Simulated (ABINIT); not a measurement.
# LiF (P6_3mc): G0W0 in ABINIT against the exchange cutoff, part 2 of 2

Wanted: the cheapest exchange cutoff that holds the gap of LiF (P6_3mc).

ABINIT 10.8.3; LDA and many-body steps on it, plane waves. Known limits of the many-body steps: not at the basis limit; coarse k mesh.

So far. Step 2 (Screening, 3×3×2 mesh, 26 bands, screening to 106.1 eV): Local fields lower ε∞ by 3 %. On a Γ-centred mesh this coarse the value itself is usually too large, while a short band sum pulls it down.

## Step 5: 14.4 Ha

Level of this step: G0W0 on LDA, plane waves, norm-conserving pseudopotentials (ABINIT).

The self-energy is evaluated for the states that the input lists, and the levels follow from it, in one-shot runs by the linearised quasiparticle equation.

Input file run.abi:

```
acell 3*1.0 Angstrom
rprim 
  3.060939817494 -0.000000000024 0.000000000000
  -1.530469908727 2.650851641417 0.000000000000
  0.000000000000 0.000000000000 4.807324570000
ntypat 2
znucl 3 9
natom 4
typat 1 1 2 2
xred 
  0.333333333333 0.666666666667 0.381154260000
  0.666666666667 0.333333333333 0.881154260000
  0.333333333333 0.666666666667 0.993843740000
  0.666666666667 0.333333333333 0.493843740000
pp_dirpath "pseudos"
pseudos "Li.upf, F.upf"
ecut 36
ngkpt 3 3 2
nshiftk 1
shiftk 0 0 0
kptopt 1
chksymbreak 0
istwfk *1
occopt 1
irdwfk 1
optdriver 4
nband 26
gwcalctyp 0
ecutsigx 14.4
symsigma 1
nkptgw 1
kptgw 
  0.0000000000 0.0000000000 0.0000000000
bdgw 
  8 12
ecuteps 3.9
irdscr 1
ppmodel 1
indata_prefix "in"
outdata_prefix "out"
tmpdata_prefix "tmp"
```

Started as:

```
OMP_NUM_THREADS=1 mpirun -n 4 abinit run.abi > log
```

Output:

```text
.Version 10.8.3 of ABINIT. v10.8.2 released Aug 2026.

 Symmetries : space group P6_3 m c (#186); Bravais hP (primitive hexag.)
[... echo of the input left out ...]
== DATASET  1 ==================================================================
-   mpi_nproc: 4, omp_nthreads: 1 (-1 if OMP is not activated)

--- !DatasetInfo
iteration_state: {dtset: 1, }
dimensions: {natom: 4, nkpt: 6, mband: 26, nsppol: 1, nspinor: 1, nspden: 1, mpw: 2730, }
cutoff_energies: {ecut:  36.0, pawecutdg:  -1.0, }
[...]
10  -2.751 -22.530 -29.758   4.775   0.823  -0.215 -24.549  -2.020  -4.771
       11   4.878  -9.847  -4.862  -2.193   0.901  -0.110  -7.332   2.516   7.393
       12   9.090 -12.247  -6.533  -2.054   0.885  -0.130  -9.008   3.239  12.329

== END DATASET(S) ==============================================================
================================================================================

 -outvars: echo values of variables after computation  --------
           etotal      0.0000000000E+00
            nband          26
             nkpt           6
          spgroup         186
 [... the other variables as echoed above ...]

 Calculation completed.
```

Elapsed: 1.8 s, on 4 MPI ranks of Arm Neoverse V2, shared host; peak memory 0.09 GiB; 6.8 s of CPU time.

This step gave:

```
G0W0 gap on the points computed              : 12.16 eV
starting gap on the mesh                     : 7.629 eV
k of the valence top                         : 0, 0, 0
k of the conduction bottom                   : 0, 0, 0
least direct G0W0 gap on the computed points : 12.16 eV
```

The gap on the mesh goes from 7.63 eV to 12.16 eV, a correction of +4.54 eV.

## Step 6: 25.2 Ha

run.abi: that of step 5 with these lines changed.

```diff
@@ -28,3 +28,3 @@
 gwcalctyp 0
-ecutsigx 14.4
+ecutsigx 25.2
 symsigma 1
```

Output:

```text
.Version 10.8.3 of ABINIT. v10.8.2 released Aug 2026.

 Symmetries : space group P6_3 m c (#186); Bravais hP (primitive hexag.)
[... echo of the input left out ...]
== DATASET  1 ==================================================================
-   mpi_nproc: 4, omp_nthreads: 1 (-1 if OMP is not activated)

--- !DatasetInfo
iteration_state: {dtset: 1, }
dimensions: {natom: 4, nkpt: 6, mband: 26, nsppol: 1, nspinor: 1, nspden: 1, mpw: 2730, }
cutoff_energies: {ecut:  36.0, pawecutdg:  -1.0, }
[...]
10  -2.751 -22.530 -30.117   4.775   0.823  -0.215 -24.844  -2.315  -5.066
       11   4.878  -9.847  -4.917  -2.193   0.901  -0.110  -7.381   2.466   7.344
       12   9.090 -12.247  -6.684  -2.054   0.885  -0.130  -9.141   3.105  12.195

== END DATASET(S) ==============================================================
================================================================================

 -outvars: echo values of variables after computation  --------
           etotal      0.0000000000E+00
            nband          26
             nkpt           6
          spgroup         186
 [... the other variables as echoed above ...]

 Calculation completed.
```

It took 1.8 s on 4 MPI ranks; peak memory 0.09 GiB; 6.9 s of CPU time.

Numbers from this step:

```yaml
g0w0_gap_on_the_points_computed: 12.41 eV
starting_gap_on_the_mesh: 7.629 eV
k_of_the_valence_top: 0, 0, 0
k_of_the_conduction_bottom: 0, 0, 0
least_direct_g0w0_gap_on_the_computed_points: 12.41 eV
```

Against the run before, the gap moves by +0.246 eV.

## Step 7: 36 Ha

run.abi: that of step 6 with these lines changed.

```diff
@@ -28,3 +28,3 @@
 gwcalctyp 0
-ecutsigx 25.2
+ecutsigx 36
 symsigma 1
```

Output:

```text
.Version 10.8.3 of ABINIT. v10.8.2 released Aug 2026.

 Symmetries : space group P6_3 m c (#186); Bravais hP (primitive hexag.)
[... echo of the input left out ...]
== DATASET  1 ==================================================================
-   mpi_nproc: 4, omp_nthreads: 1 (-1 if OMP is not activated)

--- !DatasetInfo
iteration_state: {dtset: 1, }
dimensions: {natom: 4, nkpt: 6, mband: 26, nsppol: 1, nspinor: 1, nspden: 1, mpw: 2730, }
cutoff_energies: {ecut:  36.0, pawecutdg:  -1.0, }
[...]
10  -2.751 -22.530 -30.170   4.775   0.823  -0.215 -24.888  -2.359  -5.110
       11   4.878  -9.847  -4.920  -2.193   0.901  -0.110  -7.385   2.463   7.341
       12   9.090 -12.247  -6.707  -2.054   0.885  -0.130  -9.161   3.085  12.175

== END DATASET(S) ==============================================================
================================================================================

 -outvars: echo values of variables after computation  --------
           etotal      0.0000000000E+00
            nband          26
             nkpt           6
          spgroup         186
 [... the other variables as echoed above ...]

 Calculation completed.
```

Elapsed: 1.8 s, on 4 MPI ranks; peak memory 0.09 GiB.

Numbers from this step:

```yaml
g0w0_gap_on_the_points_computed: 12.45 eV
starting_gap_on_the_mesh: 7.629 eV
k_of_the_valence_top: 0, 0, 0
k_of_the_conduction_bottom: 0, 0, 0
least_direct_g0w0_gap_on_the_computed_points: 12.45 eV
```

Against the run before, the gap moves by +0.041 eV.

## Step 8: The runs together

Times are wall times on 4 MPI ranks of Arm Neoverse V2, shared host, good to a factor of about two. A run's time includes the screening step that it read.

| run | mesh | bands | screening cutoff (eV) | DFT gap (eV) | gap on the mesh (eV) | direct (eV) | ε∞ used | time |
| --- | --- | --- | --- | --- | --- | --- | --- | --- |
| 3.6 Ha | 3×3×2 | 26 | 106.1 | 7.629 | 10.187 | 10.187 | 1.82 | 4 s |
| 7.2 Ha | 3×3×2 | 26 | 106.1 | 7.629 | 11.422 | 11.422 | 1.82 | 4.1 s |
| 14.4 Ha | 3×3×2 | 26 | 106.1 | 7.629 | 12.164 | 12.164 | 1.82 | 4.1 s |
| 25.2 Ha | 3×3×2 | 26 | 106.1 | 7.629 | 12.410 | 12.410 | 1.82 | 4.1 s |
| 36 Ha | 3×3×2 | 26 | 106.1 | 7.629 | 12.451 | 12.451 | 1.82 | 4.1 s |

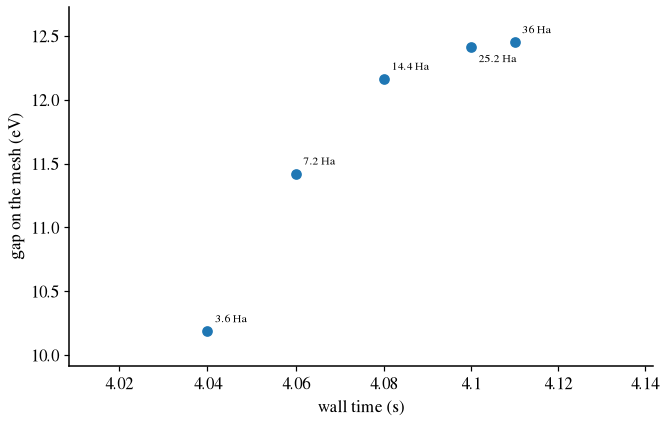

Result against wall time.

## Step 9: What came out

| Item | Value |
| --- | --- |
| 3.6 Ha | 10.187 eV |
| 7.2 Ha | 11.422 eV |
| 14.4 Ha | 12.164 eV |
| 25.2 Ha | 12.410 eV |
| 36 Ha | 12.451 eV |
| known limits | not at the basis limit; coarse k mesh |

**Reading.** The setting moved: exchange cutoff. From 3.6 Ha to 36 Ha the gap moves by +2.26 eV. The last step still moves it by +0.041 eV. Bands and screening cutoff are coupled, so a series along one setting does not show full convergence. Below the screening cutoff the correlation part is cut too. Bands and cutoff are finite, so the gap is not at the basis limit. The miss can reach some tenths of an eV and take either sign; the mesh is an error of its own. In the G0W0 runs levels were corrected at 1 k point alone, so a gap called «on the mesh» is the least over those, and an edge elsewhere would be missed. The 3×3×2 mesh is coarse for this cell, which bears on the long-range parts of exchange and screening.

[Paths, hosts, dates, memory and timing lines, banners, echoed tables and standing remarks are left out of the program output.]

[Logs are printed without paths, hosts, clocks, repeated set-up lines and the standing remarks that a program may print on its own settings, such as how far it seeks lower states.]

[Runs of the session that timed out or met a known fault of the program may be left out.]

[Hosts, paths, dates, database ids (printed as entryN), source tags and the programs' standing remarks are cut or masked in the printed files.]

[G0W0 gaps are taken among the corrected bands and points alone; a level outside them can change the order at an edge.]

[Where the unnamed code stands beside ABINIT at settings called matched, ABINIT's density can come from a denser mesh and the files from another edition; pairs whose starting gaps differed by over 0.03 eV were left out, so agreement reads better than it is.]
